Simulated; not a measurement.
# CH₂N (doublet): one geometry, many settings at distance H1–H2 along a hydrogen transfer = 1.013 Å

Aim: run CH₂N (doublet) at one geometry under a spread of methods and options, and see what each costs and gives.

Computed with an electronic-structure code, Gaussian basis. Level: the settings change from run to run.

6 further runs of the same task are left out: 1 for a known fault of the program, 1 for a mislabelled method, 4 that didn't finish.

**1. What is computed**

The geometry derives from fragments relaxed apart (PBE0/def2-TZVP) and kept rigid, so it is no stationary point. A hydrogen atom is moved between rigid fragments.

4 atoms, charge 0, spin multiplicity 2.

Atoms are counted from 1 here; the program's logs count them from 0.

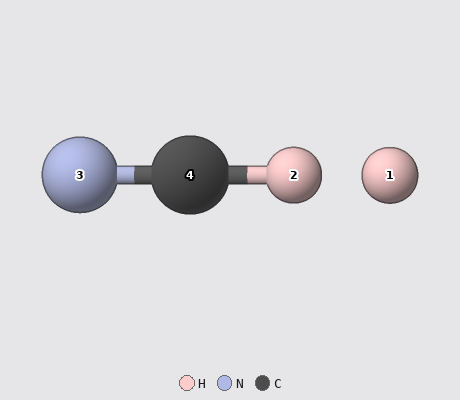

The structure; hydrogen pink, nitrogen light blue, carbon dark grey; atoms are numbered from 1 in the order of the file.

**2. MP2 on ROHF/cc-pVDZ**

in.yaml reads:

```yaml
crystal:
  periodic: [false, false, false]
  atoms:
    - {symbol: H, position_ang: [0.000000, 0.000000, -1.594771]}
    - {symbol: H, position_ang: [0.000000, 0.000000, -0.581771]}
    - {symbol: N, position_ang: [0.000000, 0.000000, 1.668313]}
    - {symbol: C, position_ang: [0.000000, 0.000000, 0.508229]}
basis:
  gaussian: {orbitals: cc-pVDZ}
magnetization: {spin_polarized: false, initial_magnetization: 1}
correlation: {method: mp2, electrons: valence}
```

The run is started by

```sh
dft run in.yaml --threads 1 --pin off --events-out ev --progress --plain --max-ram 2393MiB
```

What it wrote:

```text
Functional definition: HF
  name "HF"
  cite "Fock, Z. Phys. 61, 126 (1930) doi:10.1007/BF01340294"
  parent pbe
  exchange = exact_x
  correlation = 0
357 factors; integrals over basis functions are off by at most 1.3e-3 eV
mean field evaluation 1: about -2537.6045 eV, gradient 2.5e1 eV
mean field evaluation 2: about -2537.6065 eV, gradient 2.5e1 eV
mean field evaluation 4: about -2539.7768 eV, gradient 3.5e0 eV
mean field evaluation 8: about -2539.8878 eV, gradient 2.3e-4 eV
mean field -2539.88779227 eV, -93.3391547681 hartree, gradient 2.7e-6 eV, S^2 0.750000; 0 other end points of the search recorded, 0 dependent functions left out
mean field evaluation 16: about -2539.8007 eV, gradient 3.1e0 eV
mean field evaluation 32: about -2540.0038 eV, gradient 5.5e-1 eV
2 core orbitals not correlated: weight in the atoms' cores, before any rotation towards them, 1.000 or more for the frozen orbitals, at most 0.000 for the correlated occupied ones
reference -2539.88779227 eV, -93.3391547681 hartree; 6, 5 occupied and 30, 31 virtual orbitals, 357 factors
second order -8.00579432 eV of doubles, -0.03944461 eV of singles
Total energy: -2547.93303120 eV, -93.6348118455 hartree
```

It took 0.33 s on 1 thread of Intel Xeon Platinum 8488C, shared host.

**3. CCSD on UHF/cc-pVDZ**

in.yaml, as its differences from that of step 2:

```diff
@@ -9,3 +9,4 @@
   gaussian: {orbitals: cc-pVDZ}
-magnetization: {spin_polarized: false, initial_magnetization: 1}
-correlation: {method: mp2, electrons: valence}
+magnetization: {spin_polarized: true, initial_magnetization: 1}
+hamiltonian: {pseudopotentials: {relativity: none}}
+correlation: {method: ccsd, electrons: all, diis_vectors: 1}
```

The command is unchanged.

What it wrote, shortened:

```text
Functional definition: HF
  name "HF"
  cite "Fock, Z. Phys. 61, 126 (1930) doi:10.1007/BF01340294"
  parent pbe
[...]
357 factors; integrals over basis functions are off by at most 1.3e-3 eV
[...]
mean field -2540.00610498 eV, -93.3435026800 hartree, gradient 4.9e-6 eV, S^2 0.866343; 2 other end points of the search recorded, 0 dependent functions left out
reference -2540.00610498 eV, -93.3435026800 hartree; 8, 7 occupied and 30, 31 virtual orbitals, 357 factors
second order -7.81504763 eV of doubles, -0.00000000 eV of singles
cycle   1  -7.80162281 eV  change    1.3e-2 eV  update   9.2e-2
[...]
cycle  20  -8.33049734 eV  change   -6.1e-6 eV  update   5.4e-6
Total energy: -2548.33660231 eV, -93.6496428104 hartree
```

Run time: 1.9 s. Hardware: 1 thread of Intel Xeon Platinum 8488C, shared host.

From the report: ⟨S²⟩ of the determinant 0.866 (pure doublet: 0.75); correlation -8.3305 eV; T1 0.032; largest double amplitude 0.10.

**4. CCSD(T) on UHF/cc-pVDZ**

in.yaml, as its differences from that of step 3:

```diff
@@ -10,3 +10,3 @@
 magnetization: {spin_polarized: true, initial_magnetization: 1}
-hamiltonian: {pseudopotentials: {relativity: none}}
-correlation: {method: ccsd, electrons: all, diis_vectors: 1}
+correlation: {method: ccsd_t, electrons: outside_noble_gas}
+scf: {omitted_lower_state_checks: [cluster_reference]}
```

Same command.

What it wrote, shortened:

```text
Functional definition: HF
  name "HF"
  cite "Fock, Z. Phys. 61, 126 (1930) doi:10.1007/BF01340294"
  parent pbe
[...]
357 factors; integrals over basis functions are off by at most 1.3e-3 eV
[...]
mean field -2540.00610498 eV, -93.3435026800 hartree, gradient 4.9e-6 eV, S^2 0.866343; 2 other end points of the search recorded, 0 dependent functions left out
2 core orbitals not correlated: weight in the atoms' cores, before any rotation towards them, 1.000 or more for the frozen orbitals, at most 0.000 for the correlated occupied ones
reference -2540.00610498 eV, -93.3435026800 hartree; 6, 5 occupied and 30, 31 virtual orbitals, 357 factors
second order -7.69087349 eV of doubles, -0.00000000 eV of singles
cycle   1  -7.68907618 eV  change    1.8e-3 eV  update   9.2e-2
[...]
cycle  12  -8.21766628 eV  change    5.7e-7 eV  update   9.4e-6
perturbative correction -0.33926394 eV, -0.0124677200 hartree
Total energy: -2548.56303521 eV, -93.6579640657 hartree
Checks for a lower state left out: cluster_reference
```

Wall time 1.2 s (1 thread of Intel Xeon Platinum 8488C, shared host).

From the report: ⟨S²⟩ of the determinant 0.866 (pure doublet: 0.75); correlation -8.5569 eV; T1 0.038; largest double amplitude 0.10.

**5. CCSDT on UHF/cc-pVDZ**

in.yaml, as its differences from that of step 4:

```diff
@@ -10,3 +10,2 @@
 magnetization: {spin_polarized: true, initial_magnetization: 1}
-correlation: {method: ccsd_t, electrons: outside_noble_gas}
-scf: {omitted_lower_state_checks: [cluster_reference]}
+correlation: {method: ccsdt, electrons: valence}
```

Same command.

What it wrote, shortened:

```text
Functional definition: HF
  name "HF"
  cite "Fock, Z. Phys. 61, 126 (1930) doi:10.1007/BF01340294"
  parent pbe
[...]
646 factors; integrals over basis functions are off by at most 1.4e-7 eV
[...]
mean field -2540.00613242 eV, -93.3435036884 hartree, gradient 4.9e-6 eV, S^2 0.866341; 2 other end points of the search recorded, 0 dependent functions left out
2 core orbitals not correlated: weight in the atoms' cores, before any rotation towards them, 1.000 or more for the frozen orbitals, at most 0.000 for the correlated occupied ones
reference -2540.00613242 eV, -93.3435036884 hartree; 6, 5 occupied and 30, 31 virtual orbitals, 646 factors
second order -7.69088196 eV of doubles, -0.00000000 eV of singles
cycle   1  -7.68907180 eV  change    1.8e-3 eV  update   1.0e-1
[...]
cycle  21  -8.57306290 eV  change    5.2e-7 eV  update   2.1e-7
Total energy: -2548.57919532 eV, -93.6585579390 hartree
```

Wall time 12 s (1 thread of Intel Xeon Platinum 8488C, shared host).

From the report: ⟨S²⟩ of the determinant 0.866 (pure doublet: 0.75); correlation -8.5731 eV; T1 0.039; largest double amplitude 0.11.

**6. All runs side by side**

Where basis and cores are those of an earlier UCCSDT(Q)/cc-pVDZ run (-2548.6210 eV), and the state is the same kind, the miss against it is given.

```tsv
level	correlated	functions	energy (eV)	from UCCSDT(Q) (meV)	time
MP2 on ROHF/cc-pVDZ	valence	38	-2547.9330	688.0	0.33 s
CCSD on UHF/cc-pVDZ	all	38	-2548.3366		1.9 s
CCSD(T) on UHF/cc-pVDZ	outside noble gas	38	-2548.5630	58.0	1.2 s
CCSDT on UHF/cc-pVDZ	valence	38	-2548.5792	41.8	12 s
```

**7. What came out**

```
quantity                        value
    runs                            4
quickest  MP2 on ROHF/cc-pVDZ, 0.33 s
 slowest   CCSDT on UHF/cc-pVDZ, 12 s
```

In words: Total energies in different bases, with other cores or another treatment of relativity can't be set against each other. CCSDT on UHF/cc-pVDZ took 35 times as long as MP2 on ROHF/cc-pVDZ; the jobs differ in more than the method. Among the correlated runs with a miss given, it spans +42 to +688 meV.
